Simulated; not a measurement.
Field-gradient calculation of TiO₂ (part 1 of 2)

TiO₂ (Pbcn, 12 atoms in the cell), computed with DFT, r2SCAN, plane-wave PAW, default files, scalar-relativistic, no spin polarisation.

The structure derives from an entry of the Crystallography Open Database. It belongs to a series of runs on one base structure; here: functional r2SCAN. Figures and captions count atoms from 1; the log counts them from 0 in places.

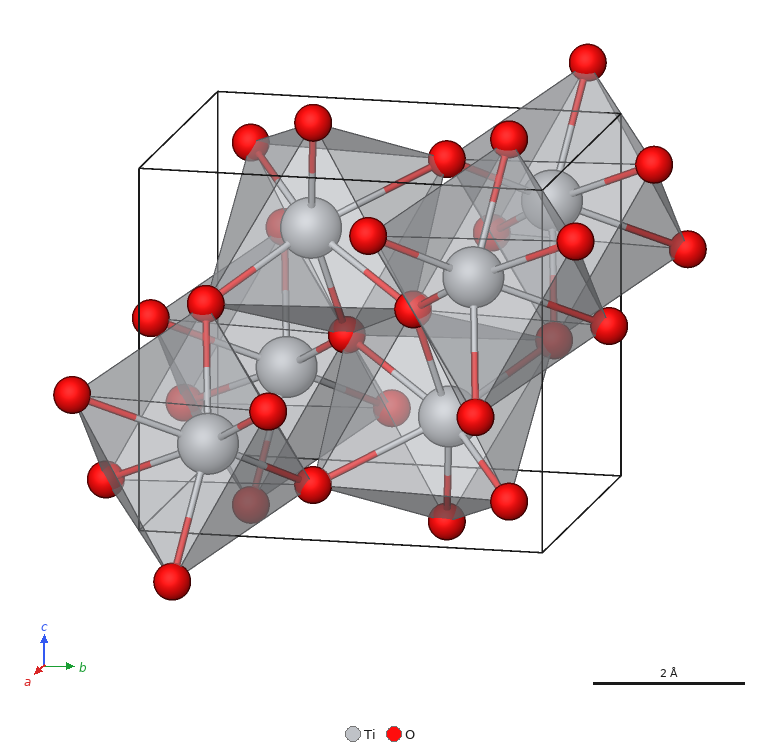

Figure 1. The input geometry (polyhedral view of the cell of the calculation, seen slightly off an axis; polyhedra are completed across the faces of the cell).

## Input
```yaml
crystal:
  lattice:
    - [4.515, 0.0, 0.0]
    - [0.0, 5.497, 0.0]
    - [0.0, 0.0, 4.939]
  atoms:
    - { symbol: Ti, position: [0.0, 0.171, 0.25] }
    - { symbol: Ti, position: [0.5, 0.329, 0.75] }
    - { symbol: Ti, position: [0.0, 0.829, 0.75] }
    - { symbol: Ti, position: [0.5, 0.671, 0.25] }
    - { symbol: O, position: [0.286, 0.376, 0.412] }
    - { symbol: O, position: [0.214, 0.124, 0.912] }
    - { symbol: O, position: [0.786, 0.124, 0.588] }
    - { symbol: O, position: [0.714, 0.376, 0.088] }
    - { symbol: O, position: [0.714, 0.624, 0.588] }
    - { symbol: O, position: [0.786, 0.876, 0.088] }
    - { symbol: O, position: [0.214, 0.876, 0.412] }
    - { symbol: O, position: [0.286, 0.624, 0.912] }
kpoints:
  mp_grid: { grid: [6, 5, 6] }
scf:
  occupations: { method: fermi_dirac, width: 0.01 }
hamiltonian:
  xc: r2scan
  pseudopotentials: { kind: paw }
output:
  forces: true
  stress: true
  populations: true
  efg:
    quadrupole_moments_barn: { Ti: 0.247, O: -0.02558 }
    contact_densities: true
  write_density: true
  write_potential: true
  elf: true
  volumetric_format: npy
```

Hardware: 1 thread of Arm Neoverse N1, 54 GiB of memory available, shared host.

Launched with:
```bash
dft run input.yaml --threads 1 --pin off --max-ram 3072MiB --backend cpu --events-out ev --progress --plain --runs-dir out
```

## Log
```
Engine: dft, aarch64-unknown-linux-gnu
Pseudopotentials: kind: paw
Pseudopotential: Ti, paw, valence charge 12, recommended cutoff 500 eV (meta_gga), Ti.paw
Pseudopotential: O, paw, valence charge 6, recommended cutoff 500 eV (meta_gga), O.paw
Functional definition: r2SCAN
  parameter k0 = 0.174
  parameter k1 = 0.065
  parameter a1 = 4.9479
  exchange = r2scan_x(k0 = k0, k1 = k1, a1 = a1)
  correlation = r2scan_c
Crystal: 12 atoms, lattice volume = 122.581 Å³
Basis set: ecut = 500 eV, 3099 PW (Γ), exchange–correlation on 144×180×160 points (64 copies of the dense FFT grid, shifted against one another)
Bands: 60, of which v1, the nominal top of the filled ones, is band 48 counted from 1 (47 counted from 0)
Symmetry: 8 space group operations
Space group: Pbcn (ITA 60), of the structure as read, at distance tolerance 5.0e-5 Å
k-points: 48 of 180
Non-local potential: Ti, projectors of the file, l = 0: 3, l = 1: 2, l = 2: 3, l = 3: 1
Non-local potential: O, projectors of the file, l = 0: 2, l = 1: 2, l = 2: 1
PAW form: soft (Blöchl's): semilocal exchange-correlation on the pseudo side does not see the compensation charge
PAW frozen core: Ti, regenerated for the run's functional (the file was generated under x = pbe(κ = 0.804, μ = 0.2195149727645171), c = pbe(β = 0.06672455060314922))
PAW frozen core: O, regenerated for the run's functional (the file was generated under x = pbe(κ = 0.804, μ = 0.2195149727645171), c = pbe(β = 0.06672455060314922))
PAW one-centre angular grid: Ti, 590 points (default); XC on 160 Gauss nodes
PAW one-centre angular grid: O, 302 points (default); XC on 160 Gauss nodes
Initial density: superposition of atomic densities (neutral atoms: chi_scale 0, normalization atom), corrected by the library's trained network
Initial wavefunctions: pseudopotential atomic-orbital guess
Functional: x = r2scan, c = r2scan; τ floored in thin density (d = 2e-4 eV/Å³)
SCF iter   1: F=—  HF=-14584.984381 eV  |F-HF|=—  |Δ(HF+E_count)|=         —  Δρ=2.79e-2  dr2=1.11e0  dr2_τ=7.89e-1  ethr=1.77e-3  ⟨swp⟩=5.3  Hψ=10646  notcnv=0
preconditioner: auto → Resta (q_TF=auto, 2.619 Å⁻¹)  ε∞=7.3  [insulator: Δε(μ)=3.362 eV  Ē_g=10.696 eV  σ=0.010 eV  W_gap=1.00  n_scr=34 (ndim 8)  ℏωp=26.8 eV  f_vac=0.017  D(μ)=0.00/eV (n_scr^D=0)  ε∞_Penn≈7.3]
SCF iter   2: F=—  HF=-14585.038057 eV  |F-HF|=—  |Δ(HF+E_count)|=   5.37e-2  Δρ=1.27e-2  dr2=9.46e-2  dr2_τ=5.79e-2  ethr=1.15e-3  ⟨swp⟩=3.0  Hψ=5920  notcnv=0  defer=273
SCF iter   3: F=—  HF=-14585.027005 eV  |F-HF|=—  |Δ(HF+E_count)|=   1.11e-2  Δρ=4.28e-3  dr2=1.25e-2  dr2_τ=1.15e-3  ethr=9.86e-5  ⟨swp⟩=2.0  Hψ=4446  notcnv=0  defer=273
SCF iter   4: F=—  HF=-14585.026942 eV  |F-HF|=—  |Δ(HF+E_count)|=   6.26e-5  Δρ=1.24e-3  dr2=9.93e-4  dr2_τ=2.18e-4  ethr=1.30e-5  ⟨swp⟩=2.0  Hψ=4062  notcnv=0  defer=273
SCF iter   5: F=—  HF=-14585.027044 eV  |F-HF|=—  |Δ(HF+E_count)|=   1.02e-4  Δρ=1.84e-4  dr2=4.66e-5  dr2_τ=2.92e-6  ethr=1.03e-6  ⟨swp⟩=2.0  Hψ=4062  notcnv=0  defer=273
SCF iter   6: F=—  HF=-14585.027046 eV  |F-HF|=—  |Δ(HF+E_count)|=   2.10e-6  Δρ=4.06e-5  dr2=2.90e-6  dr2_τ=1.18e-7  ethr=4.85e-8  ⟨swp⟩=2.1  Hψ=4591  notcnv=0  defer=273
SCF iter   7: F=—  HF=-14585.027047 eV  |F-HF|=—  |Δ(HF+E_count)|=   1.82e-7  Δρ=1.40e-5  dr2=2.86e-7  dr2_τ=1.37e-8  ethr=3.02e-9  ⟨swp⟩=2.0  Hψ=3750  notcnv=0  defer=273
SCF iter   8: F=-14585.027047 eV  HF=-14585.027047 eV  |F-HF|=3.97e-9  |Δ(HF+E_count)|=   1.30e-9  Δρ=2.63e-6  dr2=8.19e-9  dr2_τ=4.38e-10  ethr=1.04e-10  ⟨swp⟩=13.9  Hψ=18348  notcnv=0
SCF 1 converged in 8 iterations: F = -14585.027047 eV  dr2 = 8.19e-9
  greatest PAW one-centre occupation: 1.000 electrons in one spin orbital (limit 2), on the Ti atom at site 3 (counted from 0), in its partial waves of l = 0
```

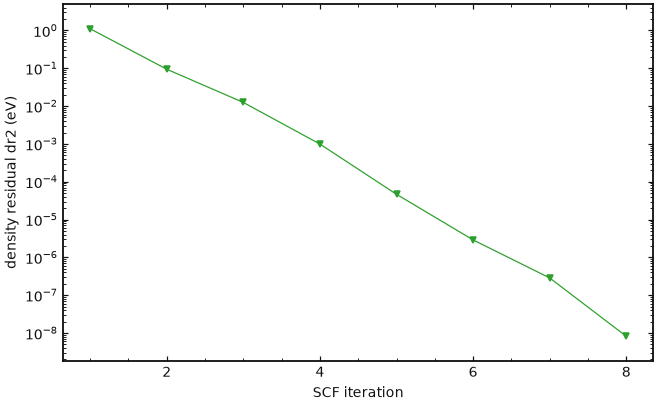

Figure 2. Convergence of the self-consistent field: density residual dr2 against the SCF iteration. The residual falls at every step.

```
SCF converged after 8 iterations
Free energy (F): -14585.027047 eV
Harris-Foulkes:  -14585.027047 eV  (|F-HF|=3.97e-9)
Internal energy: -14585.027047 eV  (E = F + TS)
E sigma→0 (E₀):  -14585.027047 eV
Fermi energy:    10.311226 eV
--- Per-component energies (eV) ---
  E_band       = -846.762767
  E_kinetic    = 2505.222939
  E_local      = -6019.180384  (includes V_loc(G=0)·N_el)
  E_nonlocal   = 384.713855
  E_hartree    = 2287.789736
  E_xc         = -966.437928
  E_vxc        = -1387.209399  (∫ρ·V_xc dr)
  E_paw        = -5495.493685  (= ΣΔE_a)
  E_vpaw       = -996.986799  (= ΣTr[D̂ρ^β])
  E_aug_tail   = 0.008846  (compensation charges beyond the density's cutoff)
  E_vtau       = 91.088298  (kinetic-family band-sum trace: ∫τ·v_τ [+ j·A + Jᵃ·Aᵃ] dr)
  E_ewald      = -7280.381068
  E_core_change = -1.269356  (= ΣΔE_core)
  E_smearing   = -0.000000  (= −TS)
  E_closure    = -0.000000  (closes the sum)
  Σ components = -14585.027047   (vs F -14585.027047, Δ=0.00e0)
--- Forces (eV/Å), atoms counted from 1 ---
  atom   1  Ti    -0.00000000     0.04840063     0.00000000
  atom   2  Ti     0.00000000    -0.04840063     0.00000000
  atom   3  Ti     0.00000000    -0.04840063     0.00000000
  atom   4  Ti    -0.00000000     0.04840063     0.00000000
  atom   5  O     -0.70489871    -0.07171650     0.13496463
  atom   6  O      0.70489871     0.07171650     0.13496463
  atom   7  O     -0.70489871     0.07171650    -0.13496463
  atom   8  O      0.70489871    -0.07171650    -0.13496463
  atom   9  O      0.70489871     0.07171650    -0.13496463
  atom  10  O     -0.70489871    -0.07171650    -0.13496463
  atom  11  O      0.70489871    -0.07171650     0.13496463
  atom  12  O     -0.70489871     0.07171650     0.13496463
  max |Σ_I F_I| component: 1.39e-17 eV/Å
--- Stress (GPa, compression-positive) ---
        4.188476       0.000000       0.000000
        0.000000       0.142853       0.000000
        0.000000       0.000000       0.233506
  P = ⅓ Tr σ = 1.5216 GPa (15.216 kbar)
--- PAW observables at the nuclei: V_zz in 10²¹ V/m², potentials from the cell's mean, atoms counted from 1 ---
  atom   1  Ti V_zz =    +2.832140   η = 0.3706   by run symmetry: allowed   C_q = +16.9148 MHz
            electrostatic potential = -2526.440880 V   contact ρ = 56730.039513 e/Å³
  atom   2  Ti V_zz =    +2.832140   η = 0.3706   by run symmetry: allowed   C_q = +16.9148 MHz
            electrostatic potential = -2526.440880 V   contact ρ = 56730.039513 e/Å³
  atom   3  Ti V_zz =    +2.832140   η = 0.3706   by run symmetry: allowed   C_q = +16.9148 MHz
            electrostatic potential = -2526.440880 V   contact ρ = 56730.039513 e/Å³
  atom   4  Ti V_zz =    +2.832140   η = 0.3706   by run symmetry: allowed   C_q = +16.9148 MHz
            electrostatic potential = -2526.440880 V   contact ρ = 56730.039513 e/Å³
  atom   5  O  V_zz =    -3.014009   η = 0.5165   by run symmetry: allowed   C_q = +1.8642 MHz
            electrostatic potential = -625.185563 V   contact ρ = 2152.358342 e/Å³
  atom   6  O  V_zz =    -3.014009   η = 0.5165   by run symmetry: allowed   C_q = +1.8642 MHz
            electrostatic potential = -625.185563 V   contact ρ = 2152.358342 e/Å³
  atom   7  O  V_zz =    -3.014009   η = 0.5165   by run symmetry: allowed   C_q = +1.8642 MHz
            electrostatic potential = -625.185563 V   contact ρ = 2152.358342 e/Å³
  atom   8  O  V_zz =    -3.014009   η = 0.5165   by run symmetry: allowed   C_q = +1.8642 MHz
            electrostatic potential = -625.185563 V   contact ρ = 2152.358342 e/Å³
  atom   9  O  V_zz =    -3.014009   η = 0.5165   by run symmetry: allowed   C_q = +1.8642 MHz
            electrostatic potential = -625.185563 V   contact ρ = 2152.358342 e/Å³
  atom  10  O  V_zz =    -3.014009   η = 0.5165   by run symmetry: allowed   C_q = +1.8642 MHz
            electrostatic potential = -625.185563 V   contact ρ = 2152.358342 e/Å³
  atom  11  O  V_zz =    -3.014009   η = 0.5165   by run symmetry: allowed   C_q = +1.8642 MHz
            electrostatic potential = -625.185563 V   contact ρ = 2152.358342 e/Å³
  atom  12  O  V_zz =    -3.014009   η = 0.5165   by run symmetry: allowed   C_q = +1.8642 MHz
            electrostatic potential = -625.185563 V   contact ρ = 2152.358342 e/Å³
--- Band table (eV; the first three rows and the last of 48) ---
  k-point 0: bands = ["-49.9083", "-49.8854", "-49.8762", "-49.8714", "-25.2991", "-25.2143", "-25.1838", "-25.1318", "-25.1161", "-25.0878", "-25.0754", "-25.0425", "-25.0028", "-24.9989", "-24.9772", "-24.9677", "-10.1996", "-9.0478", "-8.8294", "-8.6886", "-8.5513", "-8.4647", "-8.2991", "-8.1307", "3.6015", "3.7440", "4.1553", "4.2751", "4.5879", "4.7332", "4.7536", "5.3777", "5.4342", "5.5346", "5.9051", "6.1044", "6.1885", "6.3793", "6.4183", "6.6477", "7.3083", "7.3856", "7.7840", "7.9977", "7.9992", "8.3659", "8.8516", "8.8951", "11.7278", "11.8423", "11.8914", "11.9105", "12.2179", "12.2741", "12.8416", "12.8753", "12.9818", "13.2130", "13.3869", "13.7995"]
  k-point 1: bands = ["-49.9059", "-49.8848", "-49.8768", "-49.8739", "-25.2803", "-25.2324", "-25.1860", "-25.1722", "-25.0772", "-25.0663", "-25.0651", "-25.0385", "-25.0151", "-25.0019", "-24.9840", "-24.9811", "-10.0992", "-9.0434", "-8.8414", "-8.7341", "-8.5042", "-8.4434", "-8.3830", "-8.1756", "3.6940", "3.9768", "4.1605", "4.1689", "4.2901", "4.6433", "4.9650", "5.0061", "5.5600", "5.6119", "5.9771", "6.1398", "6.3265", "6.4868", "6.4958", "6.6569", "7.1667", "7.5779", "7.6270", "7.8850", "7.9244", "8.2637", "8.7903", "8.7929", "11.8154", "11.9093", "11.9214", "11.9499", "12.2193", "12.3550", "12.7425", "12.9011", "13.1354", "13.2673", "13.3700", "13.8184"]
```

The run behind this (12 atoms in its input) took 2.6 min of wall time on one thread of Arm Neoverse N1. The machine was shared with other jobs. The program was a development build.
